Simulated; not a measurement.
**CH4S (triplet): a spread of methods, bases and active spaces at distance C1–H5 along a hydrogen transfer = 1.013 Å**

Aim: run CH4S (triplet) at one geometry under a spread of methods, basis sets, frozen cores, active spaces and options, and see what each costs and gives.

Method: the settings change from run to run; program: unnamed code, Gaussian basis.

### Step 1. What is computed

The geometry derives from fragments relaxed apart (PBE0/def2-TZVP) and kept rigid, so it is no stationary point. A hydrogen atom is moved between rigid fragments.

6 atoms, charge 0, spin multiplicity 3.

Atoms are counted from 1 here; the program's logs count them from 0.

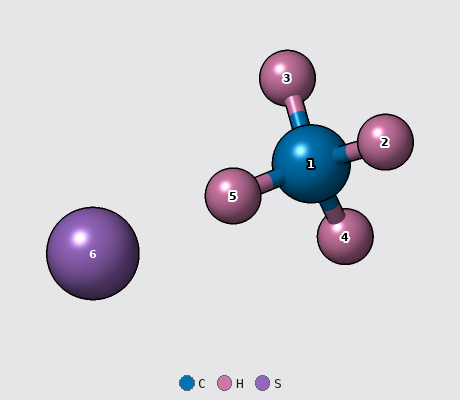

The geometry (carbon blue, hydrogen pink, sulfur purple); atoms are numbered from 1 in the order of the file.

### Step 2. CCSDT(Q) on ROHF/STO-3G

in.yaml reads:

```yaml
crystal:
  periodic: [false, false, false]
  atoms:
    - {symbol: C, position_ang: [-1.884671, 0.000000, 0.000000]}
    - {symbol: H, position_ang: [-2.247877, 1.027301, 0.000000]}
    - {symbol: H, position_ang: [-2.247877, -0.513650, 0.889668]}
    - {symbol: H, position_ang: [-2.247877, -0.513650, -0.889669]}
    - {symbol: H, position_ang: [-0.871671, 0.000000, 0.000000]}
    - {symbol: S, position_ang: [0.945329, 0.000000, 0.000000]}
basis:
  gaussian: {orbitals: STO-3G}
magnetization: {spin_polarized: false, initial_magnetization: 2}
correlation: {method: ccsdt_q, electrons: outside_noble_gas}
scf: {lower_state_search: light}
```

Run with:

```sh
$ dft run in.yaml --threads 1 --pin off --events-out ev --progress --plain --max-ram 2393MiB
```

What it wrote (excerpt; [...] marks lines left out):

```text
Functional definition: HF
  name "HF"
  cite "Fock, Z. Phys. 61, 126 (1930) doi:10.1007/BF01340294"
  parent pbe
[...]
286 factors; integrals over basis functions are off by at most 6.8e-8 eV
[...]
mean field -11777.81273356 eV, -432.8266346703 hartree, gradient 8.1e-7 eV, S^2 2.000000; 10 other end points of the search recorded, 0 dependent functions left out
[...]
determinant -11777.81273356 eV, -432.8266346703 hartree, with singles and doubles -11779.92465886 eV, -432.9042464935 hartree
determinant -11777.55588468 eV, -432.8171956477 hartree, with singles and doubles -11779.62935541 eV, -432.8933942918 hartree
determinant -11777.81273356 eV, -432.8266346703 hartree, with singles and doubles -11779.92465233 eV, -432.9042462533 hartree
determinant -11777.55588468 eV, -432.8171956477 hartree, with singles and doubles -11779.62933608 eV, -432.8933935813 hartree
[...]
6 core orbitals not correlated: weight in the atoms' cores, before any rotation towards them, 1.000 or more for the frozen orbitals, at most 0.000 for the correlated occupied ones
reference -11777.81273356 eV, -432.8266346703 hartree; 8, 6 occupied and 4, 6 virtual orbitals, 286 factors
second order -1.51209360 eV of doubles, -0.00586605 eV of singles
cycle   1  -1.91200434 eV  change   -3.9e-1 eV  update   4.3e-2
[...]
cycle  11  -2.11755679 eV  change    2.9e-7 eV  update   7.2e-7
perturbative correction -0.00094493 eV, -0.0000347255 hartree
Total energy: -11779.93123528 eV, -432.9044881723 hartree
```

It took 3.6 s on 1 thread of Arm Neoverse V1, shared host.

From the report: correlation -2.1185 eV; T1 0.004; largest double amplitude 0.07.

### Step 3. CASSCF(2,10)/6-31G

Edit in.yaml of step 2 so:

```diff
@@ -10,5 +10,5 @@
 basis:
-  gaussian: {orbitals: STO-3G}
+  gaussian: {orbitals: 6-31G, point_charges: [{charge: -1.00, position_ang: [5.514, -0.394, 0.833]}]}
 magnetization: {spin_polarized: false, initial_magnetization: 2}
-correlation: {method: ccsdt_q, electrons: outside_noble_gas}
-scf: {lower_state_search: light}
+correlation: {active_space: {window: {electrons: 2, orbitals: 10}}}
+output: {forces: true}
```

Same command.

What it wrote (excerpt; [...] marks lines left out):

```text
Functional definition: HF
  name "HF"
  cite "Fock, Z. Phys. 61, 126 (1930) doi:10.1007/BF01340294"
  parent pbe
[...]
395 factors; integrals over basis functions are off by at most 2.1e-4 eV
[...]
mean field -11908.11557107 eV, -437.6151756260 hartree, gradient 1.8e-9 eV, S^2 2.000000; 9 other end points of the search recorded, 0 dependent functions left out
reference -11908.11557107 eV, -437.6151756260 hartree; 14, 12 occupied and 16, 18 virtual orbitals, 395 factors
state -11908.14721243 eV, -437.6163384246 hartree
[...]
Total energy: -11908.14721243 eV, -437.6163384246 hartree
Atom 0 at    -1.884671     0.000000     0.000000 Å, force    -3.954935     0.026062    -0.030360 eV/Å
Atom 1 at    -2.247877     1.027301     0.000000 Å, force     0.030299    -0.230699     0.014227 eV/Å
Atom 2 at    -2.247877    -0.513650     0.889668 Å, force     0.032563     0.108187    -0.192601 eV/Å
Atom 3 at    -2.247877    -0.513650    -0.889669 Å, force     0.029419     0.099065     0.205241 eV/Å
Atom 4 at    -0.871671     0.000000     0.000000 Å, force     1.073307    -0.000352     0.001454 eV/Å
Atom 5 at     0.945329     0.000000     0.000000 Å, force     2.819657    -0.004335     0.006402 eV/Å
Dipole moment:     0.011823    -0.005806     0.012252 e Å
```

Run time: 10 s. Hardware: 1 thread of Arm Neoverse V1, shared host.

From the report: 100 determinants; active occupations 1.00, 1.00, 0.00, 0.00, 0.00, 0.00, 0.00, 0.00, 0.00, 0.00.

### Step 4. CCSD on UHF/6-31G*

Edit in.yaml of step 3 so:

```diff
@@ -10,5 +10,4 @@
 basis:
-  gaussian: {orbitals: 6-31G, point_charges: [{charge: -1.00, position_ang: [5.514, -0.394, 0.833]}]}
-magnetization: {spin_polarized: false, initial_magnetization: 2}
-correlation: {active_space: {window: {electrons: 2, orbitals: 10}}}
-output: {forces: true}
+  gaussian: {orbitals: "6-31G*", point_charges: [{charge: -1.00, position_ang: [4.385, 0.945, 0.269]}]}
+magnetization: {spin_polarized: true, initial_magnetization: 2}
+correlation: {method: ccsd, electrons: outside_noble_gas}
```

Same command.

What it wrote (excerpt; [...] marks lines left out):

```text
Functional definition: HF
  name "HF"
  cite "Fock, Z. Phys. 61, 126 (1930) doi:10.1007/BF01340294"
  parent pbe
[...]
436 factors; integrals over basis functions are off by at most 6.1e-4 eV
[...]
mean field -11908.77690941 eV, -437.6394793619 hartree, gradient 2.7e-8 eV, S^2 2.008737; 11 other end points of the search recorded, 0 dependent functions left out
determinant -11908.77690941 eV, -437.6394793619 hartree, with singles and doubles -11915.80314769 eV, -437.8976888560 hartree
determinant -11908.76133753 eV, -437.6389071060 hartree, with singles and doubles -11915.78869057 eV, -437.8971575667 hartree
determinant -11907.95698167 eV, -437.6093475733 hartree, with singles and doubles -11914.99953777 eV, -437.8681567362 hartree
determinant -11908.77690941 eV, -437.6394793619 hartree, with singles and doubles -11915.80310271 eV, -437.8976872032 hartree
determinant -11908.76133753 eV, -437.6389071060 hartree, with singles and doubles -11915.78867196 eV, -437.8971568827 hartree
6 core orbitals not correlated: weight in the atoms' cores, before any rotation towards them, 1.000 or more for the frozen orbitals, at most 0.000 for the correlated occupied ones
reference -11908.77690941 eV, -437.6394793619 hartree; 8, 6 occupied and 28, 30 virtual orbitals, 436 factors
second order -6.01363470 eV of doubles, -0.00000000 eV of singles
cycle   1  -7.02620184 eV  change   -8.5e-6 eV  update   2.4e-6
Total energy: -11915.80311125 eV, -437.8976875170 hartree
```

It took 3.9 s on 1 thread of Arm Neoverse V1, shared host.

From the report: ⟨S²⟩ of the determinant 2.009 (pure triplet: 2.00); correlation -7.0262 eV; T1 0.008; largest double amplitude 0.04.

### Step 5. CCSD(T) on UHF/cc-pVDZ

Edit in.yaml of step 4 so:

```diff
@@ -10,4 +10,5 @@
 basis:
-  gaussian: {orbitals: "6-31G*", point_charges: [{charge: -1.00, position_ang: [4.385, 0.945, 0.269]}]}
+  gaussian: {orbitals: cc-pVDZ}
 magnetization: {spin_polarized: true, initial_magnetization: 2}
-correlation: {method: ccsd, electrons: outside_noble_gas}
+correlation: {method: ccsd_t, electrons: valence}
+output: {forces: true}
```

Launched as before.

What it wrote (excerpt; [...] marks lines left out):

```text
Functional definition: HF
  name "HF"
  cite "Fock, Z. Phys. 61, 126 (1930) doi:10.1007/BF01340294"
  parent pbe
[...]
493 factors; integrals over basis functions are off by at most 1.4e-3 eV
[...]
mean field -11909.34492967 eV, -437.6603537214 hartree, gradient 4.6e-6 eV, S^2 2.009773; 11 other end points of the search recorded, 0 dependent functions left out
determinant -11909.34492967 eV, -437.6603537214 hartree, with singles and doubles -11917.33483740 eV, -437.9539774147 hartree
determinant -11908.72495848 eV, -437.6375702003 hartree, with singles and doubles -11916.71941641 eV, -437.9313611104 hartree
6 core orbitals not correlated: weight in the atoms' cores, before any rotation towards them, 1.000 or more for the frozen orbitals, at most 0.000 for the correlated occupied ones
reference -11909.34492967 eV, -437.6603537214 hartree; 8, 6 occupied and 38, 40 virtual orbitals, 493 factors
second order -6.87927467 eV of doubles, -0.00000000 eV of singles
cycle   1  -7.98983294 eV  change    7.5e-5 eV  update   2.3e-4
[...]
cycle   4  -7.98980533 eV  change    1.1e-9 eV  update   1.2e-9
perturbative correction -0.15459680 eV, -0.0056813276 hartree
[...]
Total energy: -11917.48933180 eV, -437.9596549793 hartree
Atom 0 at    -1.884671     0.000000     0.000000 Å, force    -4.382719    -0.044716     0.000000 eV/Å
Atom 1 at    -2.247877     1.027301     0.000000 Å, force    -0.166341     0.489980    -0.000000 eV/Å
Atom 2 at    -2.247877    -0.513650     0.889668 Å, force    -0.167433    -0.225546     0.422571 eV/Å
Atom 3 at    -2.247877    -0.513650    -0.889669 Å, force    -0.167433    -0.225546    -0.422571 eV/Å
Atom 4 at    -0.871671     0.000000     0.000000 Å, force     3.030285     0.000687    -0.000000 eV/Å
Atom 5 at     0.945329     0.000000     0.000000 Å, force     1.853642     0.005141     0.000000 eV/Å
Dipole moment:    -0.123140     0.000080    -0.000000 e Å
```

Run time: 15 s. Hardware: 1 thread of Arm Neoverse V1, shared host.

From the report: ⟨S²⟩ of the determinant 2.010 (pure triplet: 2.00); correlation -8.1444 eV; T1 0.008; largest double amplitude 0.04.

### Step 6. All runs side by side

Where basis and cores are those of an earlier UCCSDT(Q)/cc-pVDZ run (-11917.5166 eV), and the state is the same kind, the miss against it is given.

| level | correlated | functions | energy (eV) | from UCCSDT(Q) (meV) | time |
| --- | --- | --- | --- | --- | --- |
| CCSDT(Q) on ROHF/STO-3G | outside noble gas | 18 | -11779.9312 |  | 3.6 s |
| CASSCF(2,10)/6-31G (beside a point charge) |  | 30 | -11908.1472 |  | 10 s |
| CCSD on UHF/6-31G* (beside a point charge) | outside noble gas | 42 | -11915.8031 |  | 3.9 s |
| CCSD(T) on UHF/cc-pVDZ | valence | 52 | -11917.4893 | 27.3 | 15 s |

### Step 7. Summary of results

```
            quantity                               value
                runs                                   4
            quickest      CCSDT(Q) on ROHF/STO-3G, 3.6 s
             slowest        CCSD(T) on UHF/cc-pVDZ, 15 s
nearest to UCCSDT(Q)  CCSD(T) on UHF/cc-pVDZ (+27.3 meV)
```

What this shows: Total energies in different bases or with other cores can't be set against each other. CCSD(T) on UHF/cc-pVDZ took 4 times as long as CCSDT(Q) on ROHF/STO-3G.
